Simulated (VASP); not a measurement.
# Which native defect does HfO2 form most easily?, part 5 of 13

Aim: formation energies of the vacancies and antisites of HfO2, in the two limits of its composition. The start is a cell from a database of measured crystal structures.

VASP 6.6.1, plane waves and PAW; the level of theory is named at each step.

So far. Step 2 (The host at zero pressure): The run ended after 3 ionic steps, 0.024 eV below its first step, once forces and stress met EDIFFG = -0.02. Step 4 (The perfect supercell): The perfect cell has a gap of 3.77 eV on this mesh, with its valence-band top at 4.542 eV, and charged states follow.

## (5) Reference Hf

This step: PBE; plane waves and PAW (Hf) (VASP 6.6.1).

System of this step: Hf. Symmetry: P6_3/mmc, No. 194, hexagonal system. Conventional cell: a = 3.200 Å, b = 3.200 Å, c = 5.062 Å, α = 90.00°, β = 90.00°, γ = 120.00°. Hf has 12 Hf at 3.13 to 3.20 Å nearest.

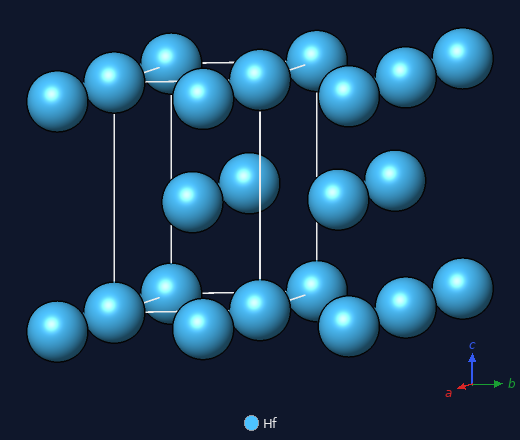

The cell of this step (hafnium blue). 2×2×1 cells are drawn. Some periodic images of atoms are drawn too.

The reference for Hf is its crystal, relaxed at the cutoff of the large cell.

Input file INCAR:

```
SYSTEM = Hf
PREC = Normal
ENCUT = 400
EDIFF = 1E-05
NELM = 120
ISMEAR = 1
SIGMA = 0.1
LREAL = Auto
ALGO = Fast
GGA = PE
NBANDS = 10
LORBIT = 11
LWAVE = .FALSE.
LCHARG = .FALSE.
KPAR = 8
IBRION = 2
NSW = 25
ISIF = 3
EDIFFG = -0.02
POTIM = 0.4
```

Input file POSCAR:

```
Hf
1.0
    3.2000000000      0.0000000000      0.0000000000
   -1.6000000000      2.7712812921      0.0000000000
    0.0000000000      0.0000000000      5.0624000000
Hf
2
Direct
    0.0000000000      0.0000000000      0.0000000000
    0.3333333333      0.6666666667      0.5000000000
```

Input file KPOINTS:

```
Automatic mesh
0
Gamma
10 10 5
0 0 0
```

Potentials, in the order of the species: Hf (PBE family, release 64).

Started as:

```bash
$ mpirun -np 8 vasp_std
```

The program printed:

```text
[banner, memory and clock lines left out]
running    8 mpi-ranks, on    1 nodes
 distrk:  each k-point on    1 cores,    8 groups
 distr:  one band on    1 cores,    1 groups

 POSCAR found type information on POSCAR Hf
 POSCAR found :  1 types and       2 ions
 [... a notice as in an earlier step ...]

|                                                                             |
|               ----> ADVICE to this user running VASP <----                  |
|                                                                             |
|     You have a (more or less) 'small supercell' and for smaller cells       |
|     it is recommended to use the reciprocal-space projection scheme!        |
|     The real-space optimization is not efficient for small cells and it     |
|     is also less accurate ...                                               |
|     Therefore, set LREAL=.FALSE. in the INCAR file.                         |
|                                                                             |

 LDA part: xc-table for (Slater+PW92), standard interpolation
 POSCAR, INCAR and KPOINTS ok, starting setup
 FFT: planning ... GRIDC
 FFT: planning ... GRID_SOFT
 FFT: planning ... GRID
 WAVECAR not read
 entering main loop
       N       E                     dE             d eps       ncg     rms          rms(c)
DAV:   1    -0.382919065392E+01   -0.38292E+01   -0.25090E+03   840   0.496E+02
DAV:   2    -0.201393285970E+02   -0.16310E+02   -0.15807E+02  1366   0.714E+01
DAV:   3    -0.206720071342E+02   -0.53268E+00   -0.52696E+00  1216   0.113E+01
DAV:   4    -0.206762782243E+02   -0.42711E-02   -0.42679E-02  1292   0.103E+00
DAV:   5    -0.206762890870E+02   -0.10863E-04   -0.10860E-04  1182   0.475E-02    0.124E+01
RMM:   6    -0.201848922562E+02    0.49140E+00   -0.18573E-01   840   0.251E+00    0.638E+00
RMM:   7    -0.199128288450E+02    0.27206E+00   -0.47895E-01   846   0.367E+00    0.784E-01
RMM:   8    -0.199152730064E+02   -0.24442E-02   -0.42208E-02   842   0.109E+00    0.335E-01
RMM:   9    -0.199159760588E+02   -0.70305E-03   -0.16499E-02   857   0.645E-01    0.138E-01
RMM:  10    -0.199164421656E+02   -0.46611E-03   -0.25956E-03   840   0.258E-01    0.228E-01
RMM:  11    -0.199163445452E+02    0.97620E-04   -0.14099E-03   869   0.167E-01    0.318E-02
RMM:  12    -0.199163670257E+02   -0.22481E-04   -0.23016E-04   864   0.606E-02    0.204E-02
RMM:  13    -0.199163713442E+02   -0.43185E-05   -0.50440E-05   735   0.291E-02
   1 F= -.19916371E+02 E0= -.19916653E+02  d E =-.199164E+02
 curvature:   0.00 expect dE= 0.000E+00 dE for cont linesearch  0.000E+00
 trial: gam= 0.00000 g(F)=  0.720E-47 g(S)=  0.572E-02 ort = 0.000E+00 (trialstep = 0.100E+01)
 search vector abs. value=  0.572E-02
 bond charge predicted
       N       E                     dE             d eps       ncg     rms          rms(c)
DAV:   1    -0.199175987213E+02   -0.12317E-02   -0.89745E-02   928   0.212E+00    0.469E-01
RMM:   2    -0.199173032608E+02    0.29546E-03   -0.38447E-04   840   0.146E-01    0.261E-01
RMM:   3    -0.199171429715E+02    0.16029E-03   -0.22553E-04   840   0.787E-02    0.802E-03
RMM:   4    -0.199171457812E+02   -0.28097E-05   -0.27562E-05   737   0.270E-02
   2 F= -.19917146E+02 E0= -.19917224E+02  d E =-.774437E-03
 trial-energy change:   -0.000774  1 .order   -0.000831   -0.005719    0.004057
 step:   0.5765(harm=  0.5850)  dis= 0.00000  next Energy=   -19.918009 (dE=-0.164E-02)
 bond charge predicted
       N       E                     dE             d eps       ncg     rms          rms(c)
DAV:   1    -0.199181283540E+02   -0.98538E-03   -0.16258E-02   914   0.899E-01    0.208E-01
RMM:   2    -0.199180631122E+02    0.65242E-04   -0.70391E-05   838   0.629E-02    0.116E-01
RMM:   3    -0.199180192662E+02    0.43846E-04   -0.39745E-05   815   0.337E-02    0.338E-03
RMM:   4    -0.199180197220E+02   -0.45578E-06   -0.39143E-06   509   0.110E-02
   3 F= -.19918020E+02 E0= -.19918172E+02  d E =-.164838E-02
 curvature:  -0.29 expect dE=-0.162E-04 dE for cont linesearch -0.327E-05
 trial: gam= 0.00000 g(F)=  0.445E-47 g(S)=  0.555E-04 ort =-0.253E-03 (trialstep = 0.915E+00)
 search vector abs. value=  0.555E-04
 reached required accuracy - stopping structural energy minimisation
```

Wall time 5 s (8 MPI ranks of Intel Xeon Platinum 8488C (Sapphire Rapids), shared host); peak memory 1 GiB.

From OUTCAR (step 5):

```text
   k-points           NKPTS =     42   k-points in BZ     NKDIM =     42   number of bands    NBANDS=     10

   ENCUT  =  400.0 eV  29.40 Ry    5.42 a.u.   5.22  5.22  8.26*2*pi/ulx,y,z

   NELECT =       8.0000    total number of electrons

 E-fermi :   5.2715

 k-point     1 :       0.0000    0.0000    0.0000
  band No.  band energies     occupation
      1      -2.0964      2.00000
      2       1.5810      2.00000
      3       5.9682     -0.00000
      4       6.4716     -0.00000
      5       6.4716     -0.00000
      6       6.7809     -0.00000
      7       7.3035      0.00000
    ...

  Total        0.0375463      0.0375463     -0.0074179      0.0000000      0.0000000      0.0000000
  in kB        1.3532477      1.3532477     -0.2673565      0.0000000      0.0000000      0.0000000
  external PRESSURE =       0.8130463 kB  Pullay stress =       0.0000000 kB

 POSITION                                       TOTAL-FORCE (eV/Angst)
 -----------------------------------------------------------------------------------
      0.00000      0.00000      0.00000         0.000000     -0.000000     -0.000000
     -0.00000      1.84302      2.51859        -0.000000      0.000000      0.000000
 -----------------------------------------------------------------------------------
    total drift:                                0.000000     -0.000000     -0.000000

  FREE ENERGIE OF THE ION-ELECTRON SYSTEM (eV)
  ---------------------------------------------------
  free  energy   TOTEN  =       -19.9180197220 eV

  energy  without entropy=      -19.9184770617  energy(sigma->0) =      -19.91817217

[... 1 part as in an earlier step ...]

[... 15 further parts left out ...]
```

CONTCAR:

```
Hf
   1.00000000000000
     3.1922118420652534    0.0000000000000000    0.0000000000000000
    -1.5961059210326267    2.7645365494798981   -0.0000000000000000
     0.0000000000000000   -0.0000000000000000    5.0371721713187032
  Hf
     2
Direct
     0.0000000000000000    0.0000000000000000    0.0000000000000000
     0.3333333332999970    0.6666666667000030    0.5000000000000000
```

The k-mesh is coarse for a metal. The run keeps the 24 symmetry operations of its start, so it cannot find a distortion of lower symmetry.

Step by step:

```tsv
step	energy less that of the first step (eV)	largest force (eV/Å)	pressure (GPa)	volume (Å³)
1	0.0000	0.0000	-1.05	44.89
2	-0.0008	0.0000	0.86	44.13
3	-0.0016	0.0000	0.08	44.45
```

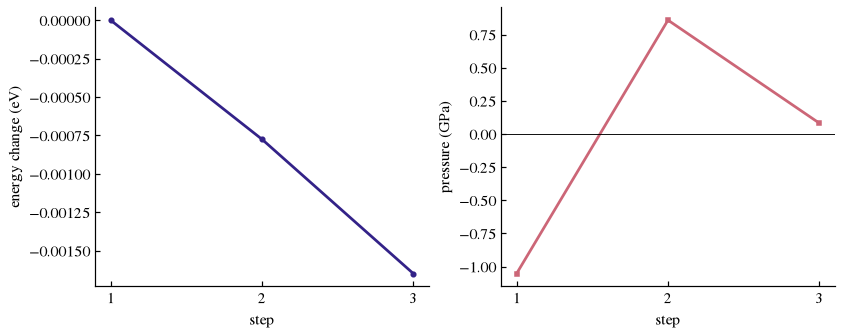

Energy and pressure along the relaxation.

```tsv
conventional cell, symmetrised	before	after	change
a (Å)	3.200	3.192	-0.2 %
b (Å)	3.200	3.192	-0.2 %
c (Å)	5.062	5.037	-0.5 %
volume (Å³/atom)	22.45	22.23	-1.0 %
```

The relaxed structure:

```xyz
2
Lattice="3.1922 0.0000 0.0000 -1.5961 2.7645 0.0000 0.0000 0.0000 5.0372" Properties=species:S:1:pos:R:3 pbc="T T T"
Hf    0.0000    0.0000    0.0000
Hf    0.0000    1.8430    2.5186
```

This step gave:

```
electronic cycles       : 21
electrons               : 8
free energy (TOTEN)     : -19.92 eV
energy at zero smearing : -19.92 eV
Fermi energy            : 5.271 eV
metallic                : yes
```

The run ended after 3 ionic steps, 0.002 eV below its first step, once forces and stress met EDIFFG = -0.02.

Energy at zero smearing: -19.91817 eV.

## (6) Relaxing the atoms

This step: PBE, spin-polarised, with small moments to start from; plane waves and PAW (O) (VASP 6.6.1).

System of this step: O2. The cell holds 2 atoms: 2 O. Cell: a = 11.000 Å, b = 11.500 Å, c = 14.000 Å, α = 90.0°, β = 90.0°, γ = 90.0°. Vacuum lies along a, b and c.

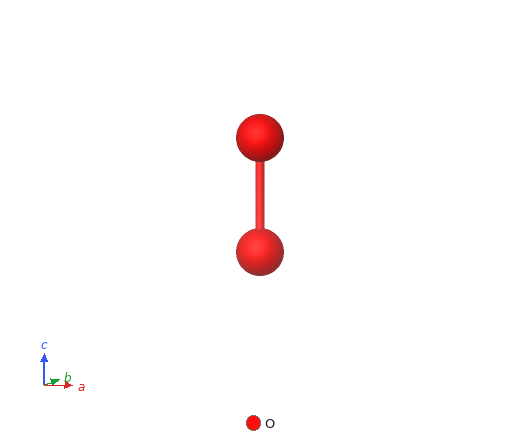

The cell of this step (oxygen red).

The reference for O is the O2 molecule, relaxed in a box at the cutoff of the large cell.

Input file INCAR:

```
SYSTEM = O
PREC = Normal
ENCUT = 400
EDIFF = 1E-05
NELM = 120
ISMEAR = 0
SIGMA = 0.01
LREAL = Auto
ALGO = Fast
GGA = PE
NBANDS = 13
ISPIN = 2
MAGMOM = 1 1
LORBIT = 11
LWAVE = .FALSE.
LCHARG = .FALSE.
NCORE = 8
IBRION = 2
NSW = 20
ISIF = 2
EDIFFG = -0.03
POTIM = 0.4
MAXMIX = 40
ISYM = 0
```

Input file POSCAR:

```
O
1.0
   11.0000000000      0.0000000000      0.0000000000
    0.0000000000     11.5000000000      0.0000000000
    0.0000000000      0.0000000000     14.0000000000
O
2
Direct
    0.5000000000      0.5000000000      0.4567857100
    0.5000000000      0.5000000000      0.5432142900
```

Input file KPOINTS:

```
Automatic mesh
0
Gamma
1 1 1
0 0 0
```

The projector-augmented-wave data sets are O (PBE family, release 64).

Started as:

```bash
$ mpirun -np 8 vasp_gam
```

The program printed:

```text
[banner, memory and clock lines left out]
running    8 mpi-ranks, on    1 nodes
 distrk:  each k-point on    8 cores,    1 groups
 distr:  one band on    8 cores,    1 groups

 POSCAR found type information on POSCAR O
 POSCAR found :  1 types and       2 ions
 [... a notice as in an earlier step ...]

 [... a notice as in an earlier step ...]

 LDA part: xc-table for (Slater+PW92), standard interpolation
 POSCAR, INCAR and KPOINTS ok, starting setup
 FFT: planning ... GRIDC
 FFT: planning ... GRID_SOFT
 FFT: planning ... GRID
 WAVECAR not read
 entering main loop
       N       E                     dE             d eps       ncg     rms          rms(c)
DAV:   1     0.137408471775E+03    0.13741E+03   -0.24176E+03    68   0.394E+02
DAV:   2     0.357061673097E+02   -0.10170E+03   -0.98431E+02    99   0.785E+01
DAV:   3    -0.612313484718E+01   -0.41829E+02   -0.41374E+02    80   0.804E+01
DAV:   4    -0.974656348167E+01   -0.36234E+01   -0.36229E+01    52   0.259E+01
DAV:   5    -0.979846142537E+01   -0.51898E-01   -0.51898E-01    88   0.301E+00    0.649E+00
RMM:   6    -0.947648802285E+01    0.32197E+00   -0.10810E+00    52   0.796E+00    0.309E+00
RMM:   7    -0.981791025793E+01   -0.34142E+00   -0.21004E-01    52   0.365E+00    0.156E+00
RMM:   8    -0.982326218960E+01   -0.53519E-02   -0.17657E-01    52   0.285E+00    0.411E-01
RMM:   9    -0.983618900243E+01   -0.12927E-01   -0.16816E-02    52   0.978E-01    0.243E-01
RMM:  10    -0.983833285477E+01   -0.21439E-02   -0.49691E-03    52   0.529E-01    0.819E-02
RMM:  11    -0.983850089678E+01   -0.16804E-03   -0.88366E-04    54   0.176E-01    0.308E-02
RMM:  12    -0.983867057512E+01   -0.16968E-03   -0.32882E-04    52   0.111E-01    0.238E-02
RMM:  13    -0.983881065209E+01   -0.14008E-03   -0.77039E-05    52   0.520E-02    0.858E-03
RMM:  14    -0.983885749617E+01   -0.46844E-04   -0.19157E-05    43   0.298E-02    0.533E-03
RMM:  15    -0.983898672647E+01   -0.12923E-03   -0.89833E-06    41   0.167E-02    0.312E-03
RMM:  16    -0.983905985583E+01   -0.73129E-04   -0.47039E-06    39   0.101E-02    0.238E-03
RMM:  17    -0.983912972656E+01   -0.69871E-04   -0.60530E-06    40   0.118E-02    0.219E-03
RMM:  18    -0.983917532477E+01   -0.45598E-04   -0.35991E-06    38   0.754E-03    0.120E-03
RMM:  19    -0.983918584519E+01   -0.10520E-04   -0.13049E-06    34   0.475E-03    0.760E-04
RMM:  20    -0.983919860005E+01   -0.12755E-04   -0.86342E-07    35   0.475E-03    0.462E-04
RMM:  21    -0.983921387365E+01   -0.15274E-04   -0.81763E-07    33   0.440E-03    0.508E-04
RMM:  22    -0.983922343136E+01   -0.95577E-05   -0.56227E-07    32   0.402E-03
   1 F= -.98392234E+01 E0= -.98392234E+01  d E =-.983922E+01  mag=     2.0000
 curvature:   0.00 expect dE= 0.000E+00 dE for cont linesearch  0.000E+00
 trial: gam= 0.00000 g(F)=  0.281E+00 g(S)=  0.000E+00 ort = 0.000E+00 (trialstep = 0.100E+01)
 search vector abs. value=  0.281E+00
 bond charge predicted
       N       E                     dE             d eps       ncg     rms          rms(c)
DAV:   1    -0.940287792494E+01    0.43634E+00   -0.66246E+01    72   0.605E+01    0.306E+00
RMM:   2    -0.938967679165E+01    0.13201E-01   -0.11054E+00    52   0.824E+00    0.903E-01
RMM:   3    -0.943796535252E+01   -0.48289E-01   -0.83081E-02    52   0.235E+00    0.400E-01
RMM:   4    -0.944704263100E+01   -0.90773E-02   -0.27463E-02    52   0.116E+00    0.289E-01
RMM:   5    -0.944895037149E+01   -0.19077E-02   -0.75322E-03    52   0.629E-01    0.437E-02
RMM:   6    -0.945033396818E+01   -0.13836E-02   -0.16259E-03    52   0.288E-01    0.300E-02
RMM:   7    -0.945085209721E+01   -0.51813E-03   -0.25674E-04    54   0.100E-01    0.272E-02
RMM:   8    -0.945099017012E+01   -0.13807E-03   -0.86546E-05    52   0.605E-02    0.445E-03
RMM:   9    -0.945111551217E+01   -0.12534E-03   -0.10723E-05    41   0.221E-02    0.461E-03
RMM:  10    -0.945118515279E+01   -0.69641E-04   -0.11360E-05    41   0.195E-02    0.302E-03
RMM:  11    -0.945121884905E+01   -0.33696E-04   -0.21654E-06    39   0.879E-03    0.133E-03
RMM:  12    -0.945123988747E+01   -0.21038E-04   -0.91455E-07    36   0.542E-03    0.839E-04
RMM:  13    -0.945124744801E+01   -0.75605E-05   -0.93225E-07    35   0.509E-03
   2 F= -.94512474E+01 E0= -.94512474E+01  d E =0.387976E+00  mag=     2.0000
[...]
3 F= -.98615979E+01 E0= -.98615979E+01  d E =-.223745E-01  mag=     2.0000
 curvature:  -0.12 expect dE=-0.399E-04 dE for cont linesearch -0.399E-04
 ZBRENT: interpolating
 opt :   0.1653  next Energy=    -9.861625 (dE=-0.224E-01)
 bond charge predicted
       N       E                     dE             d eps       ncg     rms          rms(c)
DAV:   1    -0.986163394695E+01   -0.39657E-04   -0.21738E-03    67   0.354E-01    0.155E-02
RMM:   2    -0.986163648082E+01   -0.25339E-05   -0.38447E-05    45   0.448E-02
   4 F= -.98616365E+01 E0= -.98616365E+01  d E =-.224130E-01  mag=     2.0000
 curvature:  -0.08 expect dE=-0.622E-06 dE for cont linesearch -0.622E-06
 trial: gam= 0.00000 g(F)=  0.752E-05 g(S)=  0.000E+00 ort =-0.145E-02 (trialstep = 0.833E+00)
 search vector abs. value=  0.752E-05
 reached required accuracy - stopping structural energy minimisation
```

Elapsed: 32 s, on 8 MPI ranks; peak memory 1.6 GiB.

OUTCAR, selected parts (step 6):

```text
   k-points           NKPTS =      1   k-points in BZ     NKDIM =      1   number of bands    NBANDS=     13

   ENCUT  =  400.0 eV  29.40 Ry    5.42 a.u.  17.94 18.75 22.83*2*pi/ulx,y,z

   NELECT =      12.0000    total number of electrons

 E-fermi :  -6.8546

 spin component 1
 k-point     1 :       0.0000    0.0000    0.0000
  band No.  band energies     occupation
    ...
      3     -13.4197      1.00000
      4     -13.2688      1.00000
      5     -13.2672      1.00000
      6      -6.9574      1.00000
      7      -6.9556      1.00000
      8      -0.2972      0.00000
      9       0.3864      0.00000
     10       0.5573      0.00000
     11       0.8384      0.00000
     12       0.9253      0.00000
    ...

 spin component 2
 k-point     1 :       0.0000    0.0000    0.0000
  band No.  band energies     occupation
      1     -31.2926      1.00000
      2     -18.8619      1.00000
      3     -12.4922      1.00000
      4     -11.4244      1.00000
      5     -11.4235      1.00000
      6      -4.6824      0.00000
      7      -4.6814      0.00000
      8      -0.1882      0.00000
      9       0.5472      0.00000
     10       0.6140      0.00000
    ...

  Total       -1.5470424     -1.5099932     -1.1886230      0.0000024     -0.0000021     -0.0000001
  in kB       -1.3995687     -1.3660513     -1.0753161      0.0000022     -0.0000019     -0.0000000
  external PRESSURE =      -1.2803120 kB  Pullay stress =       0.0000000 kB

 POSITION                                       TOTAL-FORCE (eV/Angst)
 -----------------------------------------------------------------------------------
      5.50000      5.75000      6.38282         0.000001     -0.000000      0.009872
      5.50000      5.75000      7.61718        -0.000001      0.000000     -0.009872
 -----------------------------------------------------------------------------------
    total drift:                               -0.000012      0.000013      0.000154

  FREE ENERGIE OF THE ION-ELECTRON SYSTEM (eV)
  ---------------------------------------------------
  free  energy   TOTEN  =        -9.8616364808 eV

  energy  without entropy=       -9.8616364808  energy(sigma->0) =       -9.86163648

 magnetization (x)
# of ion       s       p       d       tot
------------------------------------------
    1        0.010   0.805   0.000   0.815
    2        0.010   0.805   0.000   0.815
--------------------------------------------------
tot          0.020   1.609   0.000   1.629

[... 1 part as in an earlier step ...]

[... 7 further parts left out ...]
```

The steps of the relaxation:

```tsv
step	energy less that of the first step (eV)	largest force (eV/Å)
1	0.0000	1.9082
2	0.3880	5.7787
3	-0.0224	0.0648
4	-0.0224	0.0099
```

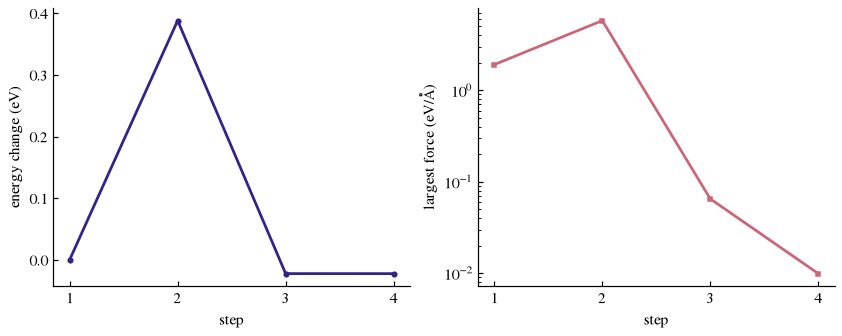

Energy and largest force along the relaxation.

The atoms that moved most (Å):

```tsv
atom	dx	dy	dz	length
O1	0.000	0.000	-0.012	0.012
O2	0.000	0.000	0.012	0.012
```

The relaxed structure:

```xyz
2
Lattice="11.0000 0.0000 0.0000 0.0000 11.5000 0.0000 0.0000 0.0000 14.0000" Properties=species:S:1:pos:R:3
O     5.5000    5.7500    6.3828
O     5.5000    5.7500    7.6172
```

This step gave:

```
electronic cycles                                     : 48
electrons                                             : 12
free energy (TOTEN)                                   : -9.862 eV
moment of the cell, from the last line of the log     : 2 μB
gap between the highest filled and lowest empty level : 2.273 eV
```

Spin moment in the PAW sphere by atom:

```tsv
atom	spin moment in the PAW sphere (μB)
O1	0.815
O2	0.815
```

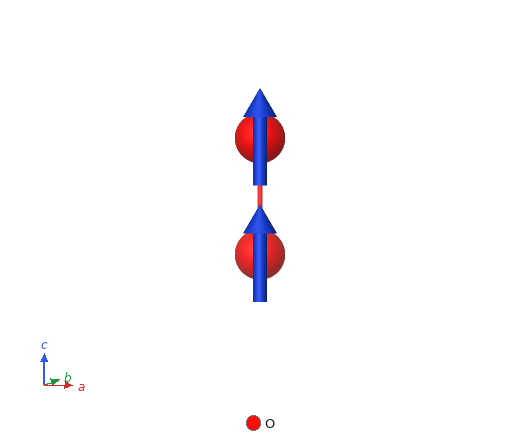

Spin moment in the PAW sphere as arrows, the longest 0.815 μB. Up and down stand for the sign. Arrows give size and sign along the axis of quantisation, drawn up and down the page.

The run ended after 4 ionic steps, 0.022 eV below its first step, once the forces on the free atoms met EDIFFG = -0.03.

Energy at zero smearing: -9.86164 eV.

(Part 5 of 13 ends here.)

[Lines on the potential files, build, host, timing and source positions are cut from VASP's logs without a mark.]

[Logs are printed without paths, hosts, clocks, repeated set-up lines and the standing remarks that a program may print on its own settings, such as how far it seeks lower states.]

[Hosts, paths, dates, database ids (printed as entryN), source tags and the programs' standing remarks are cut or masked in the printed files.]

[Runs that stopped without an error message from VASP are left out.]

[In band tables of VASP the shares of atoms and orbitals are scaled to a sum of 1 inside the atoms' spheres.]
